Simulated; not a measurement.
## ZrO2 (Cubic zirconia, Fm-3m): converging a phonon calculation

How do the frequencies of ZrO2 (Cubic zirconia, Fm-3m) move with q mesh, k mesh and cutoff?

Program: an electronic-structure code. Level of theory: DFT LDA, scalar-relativistic, plane waves, PAW; PAW set soft_1. Results are calculated unless marked as measured.

The database entry behind the starting cell differs from later determinations by our own check (about 0.5 % short), so it need not match the best structure at ambient conditions.

## (1) The structure

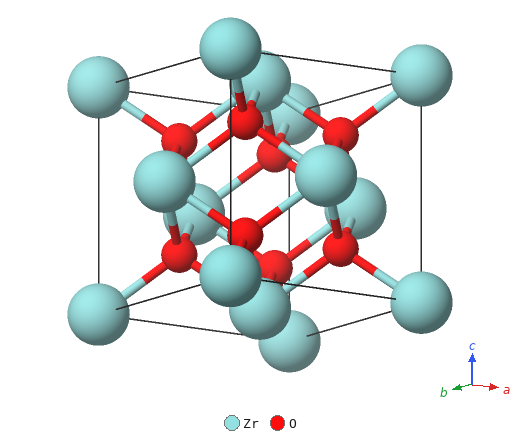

The starting structure, seen from a free direction (zirconium light teal, oxygen red). This picture shows the conventional cell, with its axes. Some periodic images of atoms are drawn too.

## (2) Tight relaxation

Phonons need a cell at rest on their own settings, so the relaxation is repeated with tight tolerances on forces and stress on the k mesh and occupations of the first response run.

File input.yaml:

```yaml
crystal:
  lattice:
    - [0.0, 2.5132368854, 2.5132368854]
    - [2.5132368854, 0.0, 2.5132368854]
    - [2.5132368854, 2.5132368854, 0.0]
  atoms:
    - { symbol: Zr, position: [0.0, 0.0, 0.0] }
    - { symbol: O, position: [0.25, 0.25, 0.25] }
    - { symbol: O, position: [0.75, 0.75, 0.75] }
kpoints:
  mp_grid: { grid: [8, 8, 8] }
hamiltonian:
  xc: lda
  pseudopotentials: { kind: paw, paw: { folder: soft_1 }, xc_functional: pbe }
scf:
  occupations: { method: fixed }
output:
  forces: true
  stress: true
  eigenvalues: true
relax:
  adjacent_minimum: "off"
  f_tol: 0.001
  max_steps: 60
  cell: { stress_tol: 0.01 }
```

Command:

```bash
$ dft run input.yaml --threads 8 --pin off --max-ram 16384MiB --backend cpu --events-out ev --progress --plain --runs-dir out
```

Numbers of over 12 decimals in the logs are rounded to 6 here.

The program printed:

```text
Engine: dft, aarch64-unknown-linux-gnu
Pseudopotentials: kind: paw
Pseudopotential: Zr, paw, valence charge 12, recommended cutoff 420 eV (normal), soft_1/Zr.paw
Pseudopotential: O, paw, valence charge 6, recommended cutoff 420 eV (normal), soft_1/O.paw
Functional definition: SPW92
  exchange = slater_x
  correlation = pw_c
Crystal: 3 atoms, lattice volume = 31.749 Å³
[...]
F+E_penalty+E_count = -5193.57928236 eV   max|allowed force component| = 5.397e-18 eV/Å   (the final SCF, on the basis selected at the relaxed cell)
  cell:  # Å, volume = 31.7490 Å³
    - [0.0, 2.5132368854, 2.5132368854]
    - [2.5132368854, 0.0, 2.5132368854]
    - [2.5132368854, 2.5132368854, 0.0]
  atoms:
    - { symbol: Zr, position: [0.0, 0.0, 0.0] }
    - { symbol: O, position: [0.25, 0.25, 0.25] }
    - { symbol: O, position: [0.75, 0.75, 0.75] }
[key lines of the parts left out:]
SCF converged after 5 iterations
Free energy (F): -5193.579282 eV
Fermi energy:    12.358905 eV
P = ⅓ Tr σ = -0.0039 GPa (-0.039 kbar)
```

It took 0.48 s on 8 threads of Arm Neoverse V2, shared host; peak memory 0.3 GiB.

Little changed from the start: no atom moved by 0.005 Å and no cell edge by 0.1 %.

This step gave:

```yaml
pressure: -0.003869 GPa
gap_on_the_k_mesh: 3.351 eV
volume_per_atom: 10.58 Å³
direct_gap_on_mesh: 3.793 eV
```

The forces vanish by symmetry and the pressure is -0.004 GPa, within the tolerances set. The cell now holds 10.58 Å³/atom.

## (3) Response at finite wavevector

Stability and thermal properties need the whole zone. Linear response on a 4×4×4 q mesh gives force constants as far as a supercell of that size would, and the tensors from the zone-centre run are typed in so that the long-range dipole term is interpolated apart.

input.yaml, the sections that differ from step 2:

```yaml
output:
  eigenvalues: true
phonons:
  method: dfpt
  qmesh: [4, 4, 4]
  temperatures: { t_max: 1000, t_step: 50 }
  qpath:
    path:
      - [[0.0, 0.0, 0.0], [0.5, 0.0, 0.5], [0.625, 0.25, 0.625]]
      - [[0.375, 0.375, 0.75], [0.0, 0.0, 0.0], [0.5, 0.5, 0.5], [0.5, 0.25, 0.75], [0.5, 0.0, 0.5]]
    npoints: 10
  non_analytic_term:
    high_frequency_dielectric_tensor: [[5.8014, 0.0, 0.0], [0.0, 5.8014, 0.0], [0.0, 0.0, 5.8014]]
    born_effective_charges:
      - { species: Zr, tensor: [[5.7433, 0.0, 0.0], [0.0, 5.7433, 0.0], [0.0, 0.0, 5.7433]] }
      - { species: O, tensor: [[-2.8717, 0.0, 0.0], [0.0, -2.8717, 0.0], [0.0, 0.0, -2.8717]] }
      - { species: O, tensor: [[-2.8717, 0.0, 0.0], [0.0, -2.8717, 0.0], [0.0, 0.0, -2.8717]] }
    source: "zone-centre run at this cell"
# crystal, kpoints, hamiltonian, scf: as in step 2
# relax: removed
```

The program printed:

```text
Warning: phonons: the dynamical matrix that this run interpolates holds no multipole term above the dipole-dipole one, and a site of this crystal is no centre of inversion, so its interpolated transverse optical and acoustic branches and sound speeds can stay off near Gamma, and the density of states and the thermodynamics with them. What a run solves at a wave vector of phonons.qpoints, Gamma apart, where the deck admits one, is free of this, and under fd what a larger phonons.supercell samples
[...]
Crystal: 3 atoms, lattice volume = 31.749 Å³
Basis set: ecut = 420 eV, 609 PW (Γ), exchange–correlation on 48×48×48 points (8 copies of the dense FFT grid, shifted against one another)
Bands: 16, of which v1, the nominal top of the filled ones, is band 12 counted from 1 (11 counted from 0)
Symmetry: 48 space group operations
k-points: 29 of 512
[...]
SCF iter   1: F=—  HF=-5193.751765 eV  |F-HF|=—  |Δ(HF+E_count)|=         —  Δρ=5.61e-2  dr2=9.30e-1  ethr=3.10e-3  ⟨swp⟩=4.0  Hψ=2056  notcnv=0  defer=58
[...]
SCF iter   9: F=-5193.579285 eV  HF=-5193.579285 eV  |F-HF|=5.46e-12  |Δ(HF+E_count)|=  5.22e-10  Δρ=1.52e-7  dr2=8.47e-12  ethr=1.00e-12  ⟨swp⟩=6.9  Hψ=3043  notcnv=0
SCF 1 converged in 9 iterations: F = -5193.579285 eV  dr2 = 8.47e-12
[...]
NSCF: frozen V_eff on 29 k-points
[...]
DFPT response loops at q = (0, 0, 0) (fractional): preconditioner auto → none (the input reference at scf.mixing.eps_inf says where Resta's filter doesn't serve); β = 0.50; Broyden in place of MSR1
[...]
SCF converged after 9 iterations
Free energy (F): -5193.579285 eV
[...]
Internal energy: -5193.579285 eV  (E = F + TS)
E sigma→0 (E₀):  -5193.579285 eV
Fermi energy:    12.358904 eV
[...]
--- Band table (eV; the first three rows and the last of 29) ---
  k-point 0: bands = [... 8 lower, 6.8559, 11.8030, 11.8030, 11.8030, 15.7098, 15.7098, 19.0098, 22.2153]
  k-point 1: bands = [... 8 lower, 7.3149, 11.4274, 11.5001, 11.5001, 16.0287, 16.0287, 19.4762, 21.6399]
  k-point 2: bands = [... 8 lower, 8.3771, 10.6801, 10.9870, 10.9870, 16.4817, 16.4817, 19.3484, 21.4990]
  k-point 28: bands = [... 8 lower, 9.8958, 9.8958, 10.9221, 12.1445, 16.8666, 17.0417, 19.0002, 19.0002]
--- Phonons (Γ-DFPT): 2 representative perturbations + reference (Σ response iterations 6) ---
  ASR residual: 1.131e-4 → 0.000e0 eV/Å²; symmetrization residual: 1.385e-6 eV/Å²
  ASR residual per site (eV/Å²): 1.13e-4 2.81e-5 2.81e-5
  Γ frequencies (cm⁻¹): 0.00 0.00 0.00 262.41 262.41 262.41 580.30 580.30 580.30
--- Phonons (arbitrary-q DFPT): 8 irreducible q on the 4×4×4 mesh ---
  q = [0.0000, 0.0000, 0.0000] (star 1, of the zone-centre solve; hermiticity 2.43e-7, symmetrization 1.74e-13): -0.00 -0.00 -0.00 262.41 262.41 262.41 580.30 580.30 580.30
  q = [0.0000, 0.0000, 0.2500] (star 8, 2 solved perturbations on 288 of 512 k-point pairs; hermiticity 8.71e-8, symmetrization 4.35e-8): 107.83 107.83 198.35 330.75 330.75 538.41 555.91 555.91 637.79
[...]
q = [0.0000, 0.2500, 0.2500] (star 6, 4 solved perturbations in 528 linear systems a pass and spin channel, the states on 164 of 512 k-point pairs; hermiticity 3.86e-8, symmetrization 2.81e-8): 104.37 104.37 268.72 270.43 270.43 436.71 575.09 575.09 676.59
[...]
sum rule: each row above includes the acoustic sum rule's correction from the zone centre's row sums; it moved no ω² by more than (0.69 cm⁻¹)²
  mesh force constants: q→R imaginary residual 5.56e-18; ASR residual 1.131e-4 → 0.000e0 eV/Å²; symmetrization residual 1.421e-14 eV/Å²
  interpolated dispersion: 63 rows × 9 modes
  density of states and harmonic sums: on the 24×24×24 q-mesh, interpolated from the force constants of a 4×4×4 supercell (with the dipole–dipole term of supplied tensors)
  largest difference from the sums on the solved wave vectors: F 9.06e-3 eV, S 1.16e-5 and C_V 3.54e-6 eV/K
  zero-point energy: 0.206324 eV/cell   skipped modes (ω ≤ 0): 36, of them read as no rigid motion or as one in doubt: 33 (6.532e-2 modes/cell left out, lowest -193.03 cm⁻¹)   left out of the sums: 7.28e-3 of the cell's modes: C_V's classical limit lies that fraction below 3 k_B per atom; for a crystal, a wire or a layer, F and S can be off by more, and a phonons.interpolated_qmesh denser along its periods is the remedy for the sampling
```

Run time: 26 s. Hardware: 8 threads; peak memory 0.9 GiB.

This step gave:

```
sum-rule residual before enforcement                    : 1.13e-4 eV/Å²
lowest frequency on the path                            : -193.0 cm⁻¹
point group                                             : m-3m
highest frequency on the path or at a solved wavevector : 691.8 cm⁻¹
highest optical mode at the zone centre (no LO-TO term) : 580.3 cm⁻¹
lowest optical zone-centre mode                         : 262.4 cm⁻¹
lowest mode on the q mesh (acoustic modes at Γ apart)   : -193.0 cm⁻¹
```

Frequencies (cm⁻¹) solved at each irreducible wavevector; negative means imaginary. Frequencies by wavevector, by row:

```tsv
q in reciprocal lattice units	star	mode 1	mode 2	mode 3	mode 4	mode 5	mode 6	mode 7	mode 8	mode 9
0 0 0	1	0	0	0	262.4	262.4	262.4	580.3	580.3	580.3
0 0 0.25	8	107.8	107.8	198.3	330.8	330.8	538.4	555.9	555.9	637.8
0 0 -0.5	4	126.3	126.3	266.8	408.2	408.2	515.1	515.3	515.3	593.6
0 0.25 0.25	6	104.4	104.4	268.7	270.4	270.4	436.7	575.1	575.1	676.6
0 0.25 -0.5	24	131.2	175.3	246.1	298	359	368.9	543.8	568.6	660.2
0 0.25 -0.25	12	128.4	160	249.4	265.2	429.3	457.4	481.1	585.2	640.4
0 -0.5 -0.5	3	-193	137.9	137.9	318.7	318.7	359.4	562.5	562.5	691.8
0.25 -0.5 -0.25	6	89.6	143.5	256.4	263	263	467.2	467.2	601.1	666.5
```

Interpolated from a 4×4×4 q mesh, with the LO-TO term (at Γ the limit along the path; where Γ stands inside the path, tables give the limit on arrival). Phonon branches along the path, in cm⁻¹:

```tsv
point	branch 1	branch 2	branch 3	branch 4	branch 5	branch 6	branch 7	branch 8	branch 9
Γ	0	0	0	262	262	580	580	580	664
X	-193	138	138	319	319	359	562	562	692
U	35	132	214	287	353	378	536	572	673
jump to K	35	132	214	287	353	378	536	572	673
Γ	0	0	0	262	262	580	580	580	664
L	126	126	267	408	408	515	515	515	594
W	90	144	256	263	263	467	467	601	666
X	-193	138	138	319	319	359	562	562	692
```

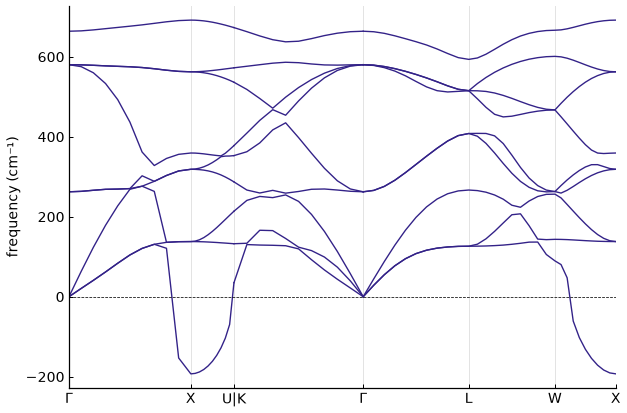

Phonon branches along the path.

Symmetry leaves 8 wavevectors to solve. The lowest mode among them, the acoustic zeros apart, lies at q = (0, -0.5, -0.5) and is imaginary, 193.0i cm⁻¹, so the energy falls along it.

## (4) Another q mesh, q mesh 2×2×2

The q mesh is changed to 2×2×2, to see how far the force constants must reach.

Changes to input.yaml since step 3:

```diff
@@ -20,3 +20,3 @@
   method: dfpt
-  qmesh: [4, 4, 4]
+  qmesh: [2, 2, 2]
   temperatures: { t_max: 1000, t_step: 50 }
```

The program printed:

```text
[...]
Crystal: 3 atoms, lattice volume = 31.749 Å³
Basis set: ecut = 420 eV, 609 PW (Γ), exchange–correlation on 48×48×48 points (8 copies of the dense FFT grid, shifted against one another)
Bands: 16, of which v1, the nominal top of the filled ones, is band 12 counted from 1 (11 counted from 0)
Symmetry: 48 space group operations
k-points: 29 of 512
[...]
SCF iter   1: F=—  HF=-5193.751765 eV  |F-HF|=—  |Δ(HF+E_count)|=         —  Δρ=5.61e-2  dr2=9.30e-1  ethr=3.10e-3  ⟨swp⟩=4.0  Hψ=2056  notcnv=0  defer=58
[...]
SCF iter   9: F=-5193.579285 eV  HF=-5193.579285 eV  |F-HF|=5.46e-12  |Δ(HF+E_count)|=  5.22e-10  Δρ=1.52e-7  dr2=8.47e-12  ethr=1.00e-12  ⟨swp⟩=6.9  Hψ=3043  notcnv=0
SCF 1 converged in 9 iterations: F = -5193.579285 eV  dr2 = 8.47e-12
[...]
SCF converged after 9 iterations
Free energy (F): -5193.579285 eV
[...]
Internal energy: -5193.579285 eV  (E = F + TS)
E sigma→0 (E₀):  -5193.579285 eV
Fermi energy:    12.358904 eV
[...]
--- Band table (eV; the first three rows and the last of 29) ---
  k-point 0: bands = [... 8 lower, 6.8559, 11.8030, 11.8030, 11.8030, 15.7098, 15.7098, 19.0098, 22.2153]
  k-point 1: bands = [... 8 lower, 7.3149, 11.4274, 11.5001, 11.5001, 16.0287, 16.0287, 19.4762, 21.6399]
  k-point 2: bands = [... 8 lower, 8.3771, 10.6801, 10.9870, 10.9870, 16.4817, 16.4817, 19.3484, 21.4990]
  k-point 28: bands = [... 8 lower, 9.8958, 9.8958, 10.9221, 12.1445, 16.8666, 17.0417, 19.0002, 19.0002]
[...]
ASR residual: 1.131e-4 → 0.000e0 eV/Å²; symmetrization residual: 1.385e-6 eV/Å²
  ASR residual per site (eV/Å²): 1.13e-4 2.81e-5 2.81e-5
  Γ frequencies (cm⁻¹): 0.00 0.00 0.00 262.41 262.41 262.41 580.30 580.30 580.30
--- Phonons (arbitrary-q DFPT): 3 irreducible q on the 2×2×2 mesh ---
[...]
interpolated dispersion: 63 rows × 9 modes
[...]
```

The job ended after 4.8 s (8 threads; peak memory 0.52 GiB; 32 s of CPU time).

Frequencies (cm⁻¹) solved at each irreducible wavevector; negative means imaginary. Frequencies by wavevector, by row:

```tsv
q in reciprocal lattice units	star	mode 1	mode 2	mode 3	mode 4	mode 5	mode 6	mode 7	mode 8	mode 9
0 0 0	1	0	0	0	262.4	262.4	262.4	580.3	580.3	580.3
0 0 -0.5	4	126.3	126.3	266.8	408.2	408.2	515.1	515.3	515.3	593.6
0 -0.5 -0.5	3	-193	137.9	137.9	318.7	318.7	359.4	562.5	562.5	691.8
```

Interpolated from a 2×2×2 q mesh, rough between the solved points, with the LO-TO term (at Γ the limit along the path; where Γ stands inside the path, tables give the limit on arrival). The phonon branches at the labelled points (cm⁻¹):

```tsv
point	branch 1	branch 2	branch 3	branch 4	branch 5	branch 6	branch 7	branch 8	branch 9
Γ	0	0	0	262	262	580	580	580	664
X	-193	138	138	319	319	359	562	562	692
U	82	141	205	303	350	364	545	577	661
jump to K	82	141	205	303	350	364	545	577	661
Γ	0	0	0	262	262	580	580	580	664
L	126	126	267	408	408	515	515	515	594
W	142	194	204	261	261	472	472	630	633
X	-193	138	138	319	319	359	562	562	692
```

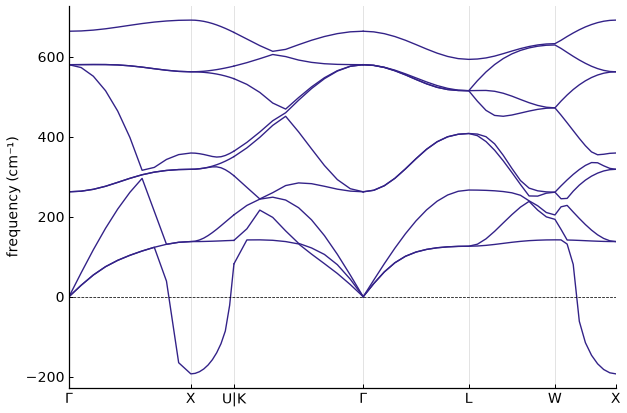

Phonon branches along the path.

The highest branch reaches 692 cm⁻¹ on this path, at X. A branch goes imaginary (drawn negative), down to -193 cm⁻¹ at X, so this structure is not a minimum of the harmonic energy.

## (5) Another q mesh, k-mesh 9×9×9, q mesh 3×3×3

The q mesh is changed to 3×3×3, to see how far the force constants must reach; the k mesh is 9×9×9, against 8×8×8 in the base run, so that the q mesh divides it.

Changes to input.yaml since step 4:

```diff
@@ -10,3 +10,3 @@
 kpoints:
-  mp_grid: { grid: [8, 8, 8] }
+  mp_grid: { grid: [9, 9, 9] }
 hamiltonian:
@@ -20,3 +20,3 @@
   method: dfpt
-  qmesh: [2, 2, 2]
+  qmesh: [3, 3, 3]
   temperatures: { t_max: 1000, t_step: 50 }
```

The program printed:

```text
[...]
Crystal: 3 atoms, lattice volume = 31.749 Å³
Basis set: ecut = 420 eV, 609 PW (Γ), exchange–correlation on 48×48×48 points (8 copies of the dense FFT grid, shifted against one another)
Bands: 16, of which v1, the nominal top of the filled ones, is band 12 counted from 1 (11 counted from 0)
Symmetry: 48 space group operations
k-points: 35 of 729
[...]
k-point 34: bands = [... 8 lower, 9.6017, 10.0350, 11.0439, 11.9944, 16.7876, 17.0257, 18.9924, 19.1773]
[...]
ASR residual: 1.102e-4 → 0.000e0 eV/Å²; symmetrization residual: 1.403e-6 eV/Å²
  ASR residual per site (eV/Å²): 1.10e-4 3.31e-5 3.31e-5
  Γ frequencies (cm⁻¹): 0.00 0.00 0.00 262.41 262.41 262.41 580.31 580.31 580.31
--- Phonons (arbitrary-q DFPT): 4 irreducible q on the 3×3×3 mesh ---
[...]
interpolated dispersion: 63 rows × 9 modes
[...]
[key lines of the parts left out:]
SCF converged after 9 iterations
Free energy (F): -5193.579218 eV
Fermi energy:    12.305866 eV
```

The job ended after 16 s (8 threads; peak memory 0.79 GiB; 1.9 min of CPU time).

Numbers from this step:

* gap on the k-mesh: 3.404 eV
* sum-rule residual before enforcement: 1.10e-4 eV/Å²
* lowest frequency on the path: -127.9 cm⁻¹
* highest frequency on the path or at a solved wavevector: 691.2 cm⁻¹
* lowest mode on the q mesh (acoustic modes at Γ apart): 119.7 cm⁻¹

Frequencies (cm⁻¹) solved at each irreducible wavevector; negative means imaginary. Frequencies by wavevector, by row:

```tsv
q in reciprocal lattice units	star	mode 1	mode 2	mode 3	mode 4	mode 5	mode 6	mode 7	mode 8	mode 9
0 0 0	1	0	0	0	262.4	262.4	262.4	580.3	580.3	580.3
0 0 0.3333	8	119.7	119.7	240.7	366.8	366.8	520.9	539.4	539.4	619.6
0 0.3333 0.3333	6	124.8	124.8	289.6	289.6	303.9	320.5	570	570	683.6
0 0.3333 -0.3333	12	133.3	136.8	243.8	266.6	363.8	411.7	515.9	578.9	658.6
```

[end of part 1 of 3]

[Logs are printed without paths, hosts, clocks, repeated set-up lines and the standing remarks that a program may print on its own settings, such as how far it seeks lower states.]

[Hosts, paths, dates, database ids (printed as entryN), source tags and the programs' standing remarks are cut or masked in the printed files.]
